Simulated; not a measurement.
# MoNH (quintet): inputs that go wrong

2 inputs are run for MoNH (quintet) as typed; the log has to tell whether the result can be used and what must change.

Program: an electronic-structure code, Gaussian basis. Level of theory: the settings change from run to run. These are calculated values, not measurements.

20 further runs of the same task are left out: 8 that didn't finish, 12 set aside as unsound or not needed.

## Step 1: The system

The geometry is a PBE0/def2-TZVP stationary point (not a proven minimum) of the parent state, kept for this charge and spin. No spin-orbit coupling is included. Elements past krypton take def2 core potentials.

3 atoms, charge 0, spin multiplicity 5.

Atoms are counted from 1 here; the program's logs count them from 0.

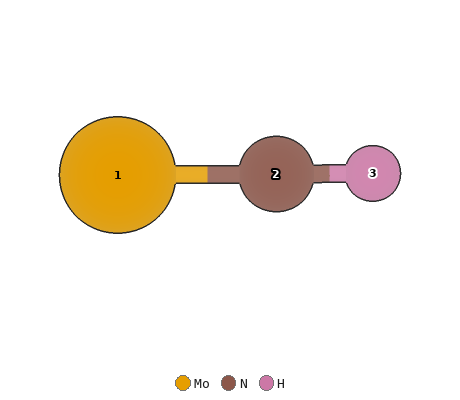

The structure; molybdenum amber, nitrogen brown, hydrogen pink; atoms are numbered from 1 in the order of the file.

## Step 2: Attempt 1

File in.yaml:

```yaml
crystal:
  periodic: [false, false, false]
  atoms:
    - {symbol: Mo, position_ang: [0.000000, 0.000000, 1.452433]}
    - {symbol: N, position_ang: [0.000000, 0.000000, -0.218867]}
    - {symbol: H, position_ang: [0.000000, 0.000000, -1.233567]}
basis:
  gaussian: {orbitals: def2-SVP}
magnetization: {spin_polarized: false, initial_magnetization: 4}
correlation: {method: CCSDT(Q), electrons: outside_noble_gas}
output: {forces: true}
```

Command:

```bash
$ dft run in.yaml --threads 1 --pin off --events-out ev --progress --plain --max-ram 2393MiB
```

Log:

```text
Error: YAML parse error: error: line 10 column 23: unknown variant `CCSDT(Q)`, expected one of mp2, rpa, ccsd, ccsd_t, bccd, bccd_t, ccsdt, ccsdt_q, ccsdt_q_b, ccsdtq, fci, sc_nevpt2, fic_nevpt4_sd, fic_mrcisd_q, fic_mrcisd_q_relaxed
  --> <input>:10:23
   |
 8 |   gaussian: {orbitals: def2-SVP}
 9 | magnetization: {spin_polarized: false, initial_magnetization: 4}
10 | correlation: {method: CCSDT(Q), electrons: outside_noble_gas}
   |                       ^ unknown variant `CCSDT(Q)`, expected one of mp2, rpa, ccsd, ccsd_t, bccd, bccd_t, ccsdt, ccsdt_q, ccsdt_q_b, ccsdtq, fci, sc_nevpt2, fic_nevpt4_sd, fic_mrcisd_q, fic_mrcisd_q_relaxed
11 | output: {forces: true}
   |
```

Wall time 0.03 s (1 thread of Arm Neoverse V2, shared host).

**Diagnosis.** The run was refused. The method's name isn't one that the program knows. Cure: name one from the list in the message.

## Step 3: Attempt 2

File in.yaml:

```yaml
crystal:
  periodic: [false, false, false]
  atoms:
    - {symbol: Mo, position_ang: [0.000000, 0.000000, 2.744663]}
    - {symbol: N, position_ang: [0.000000, 0.000000, -0.413593]}
    - {symbol: H, position_ang: [0.000000, 0.000000, -2.331072]}
basis:
  gaussian: {orbitals: def2-SVP}
magnetization: {spin_polarized: false, initial_magnetization: 4}
hamiltonian: {xc: {name: PBE0}, pseudopotentials: {relativity: none}}
correlation: {method: ccsd_t, electrons: valence}
accuracy: high
scf: {omitted_lower_state_checks: [cluster_reference]}
output: {forces: true}
```

Launched as before.

Log:

```text
Functional definition: PBE0
  name "PBE0"
  cite "Adamo & Barone, J. Chem. Phys. 110, 6158 (1999) doi:10.1063/1.478522"
  cite "Perdew, Burke & Ernzerhof, Phys. Rev. Lett. 77, 3865 (1996) doi:10.1103/PhysRevLett.77.3865"
  parent pbe
  parameter a = 0.25
  parameter kappa = 0.804
  parameter beta = 0.06672455060314922
  exchange = (1 - a)*pbe_x(kappa = kappa, mu = beta*pi^2/3) + a*exact_x
  correlation = pbe_c(beta = beta)
these checks for a lower state are left out or cut short: cluster_reference
958 factors; integrals over basis functions are off by at most 3.8e-9 eV
mean field evaluation 1: about -3318.9496 eV, gradient 8.2e1 eV
mean field evaluation 2: about -3318.9579 eV, gradient 8.1e1 eV
mean field evaluation 4: about -3221.5953 eV, gradient 9.6e1 eV
mean field evaluation 8: about -3343.6798 eV, gradient 3.9e0 eV
mean field evaluation 16: about -3344.7959 eV, gradient 4.5e-1 eV
mean field evaluation 32: about -3345.1978 eV, gradient 6.4e-4 eV
mean field evaluation 64: about -3344.8628 eV, gradient 1.5e0 eV
mean field evaluation 96: about -3345.1859 eV, gradient 5.5e-1 eV
mean field evaluation 128: about -3344.9779 eV, gradient 6.7e-1 eV
mean field evaluation 160: about -3345.1834 eV, gradient 2.7e-1 eV
mean field evaluation 192: about -3345.1977 eV, gradient 2.7e-2 eV
mean field evaluation 224: about -3345.1940 eV, gradient 4.4e-1 eV
mean field evaluation 256: about -3325.3956 eV, gradient 5.9e1 eV
mean field evaluation 288: about -3343.9364 eV, gradient 5.0e0 eV
Error: SIGTERM received: run cancelled behind 298 evaluations of the mean field
```

Wall time 79 s (1 thread of Arm Neoverse V2, shared host).

What is wrong: The run was cut at its time limit. The coordinates are scaled by the bohr-ångström factor. The shortest distance is 1.92 Å, against 1.01 Å in the geometry of step 1. To mend it, restore the coordinates in ångström.

## Step 4: How the runs ended

```csv
attempt,level,ended,cause,time
1,'CCSDT(Q)'/def2-SVP,refused,the method's name isn't one that the program knows,0.03 s
2,CCSD(T)/def2-SVP,cut at its time limit,the coordinates are scaled by the bohr-ångström factor,79 s
```

1 refused, 1 cut at its time limit.
